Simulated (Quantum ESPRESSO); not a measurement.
System: NaH, space group Fm-3m.

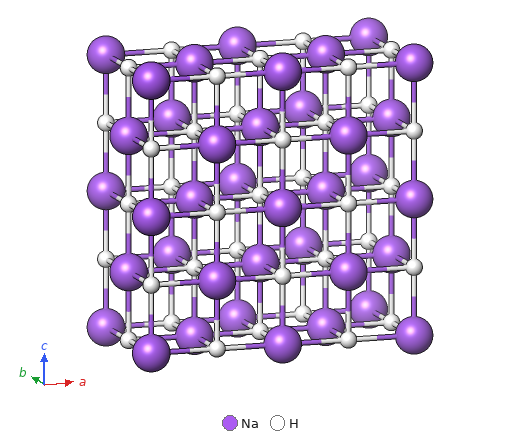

The structure (sodium purple, hydrogen white). 2×1×2 conventional cells are drawn. Some periodic images of atoms are drawn too.

```
CELL_PARAMETERS angstrom
0.00000 2.34661 2.34661
2.34661 0.00000 2.34661
2.34661 2.34661 0.00000
ATOMIC_POSITIONS crystal
Na 0.00000 0.00000 0.00000
H 0.50000 0.50000 0.50000
```

Computed with Quantum ESPRESSO 7.5: DFT LDA, scalar-relativistic, plane waves, GBRV ultrasoft pseudopotentials. Run with cutoff 45 Ry, 8×8×8 k-mesh, fixed occupations, response threshold 1.00e-18, field response on, q point (0, 0, 0).

**Question.** Give the Born charge (rows field, columns displacement), before the sum rule at this level of theory.

Neutrality makes the Born charges add up to zero. The most electronegative element, H, alone carries negative charge. Mean Born charge (rows field, columns displacement), before the sum rule: Na1 0.9478, H2 -0.9474 e.

Born charge (rows field, columns displacement), before the sum rule (e), principal values of the symmetric part by kind of site:

```
atom  atoms with these values      low   middle     high     mean
 Na1                        1   0.9478   0.9478   0.9478   0.9478
  H2                        1  -0.9474  -0.9474  -0.9474  -0.9474
```

In full for Na1:

```
0.9478 0.0000 0.0000
0.0000 0.9478 0.0000
0.0000 0.0000 0.9478
```

Measured cost of this study's runs, whether or not they are used above (LDA, NaH, cutoff 45 Ry), on shared hosts:

| program | run | atoms | k-mesh | supercell | hardware | runs | wall time |
| --- | --- | --- | --- | --- | --- | --- | --- |
| Quantum ESPRESSO's pw.x | SCF | 2 | 6×6×6 | – | 8 MPI ranks of Intel Xeon at 2.70GHz | 1 | 2.2 s |
| Quantum ESPRESSO's pw.x | cell relaxation | 2 | 8×8×8 | – | 8 MPI ranks of Intel Xeon at 2.70GHz | 1 | 7.2 s |
| Quantum ESPRESSO's pw.x | SCF | 2 | 8×8×8 | – | 8 MPI ranks of Intel Xeon at 2.70GHz | 6 | 2.2 to 2.8 s each |
| Quantum ESPRESSO's ph.x | phonons by linear response | 2 | 8×8×8 | – | 8 MPI ranks of Intel Xeon at 2.70GHz | 6 | 13 to 18 s each |
| Quantum ESPRESSO's pw.x | SCF | 16 in the unit cell | 3×3×3 | 2×2×2 | 4 MPI ranks of Intel Xeon at 2.70GHz | 7 | 18 to 27 s each |

Each time is that of one step. Some steps read the files of earlier runs, which need not all be listed here.

[Logs are printed without paths, hosts, clocks, repeated set-up lines and the standing remarks that a program may print on its own settings, such as how far it seeks lower states.]

[Hosts, paths, dates, database ids (printed as entryN), source tags and the programs' standing remarks are cut or masked in the printed files.]

[A step with changed settings may run another functional than the one named; its input shows which.]
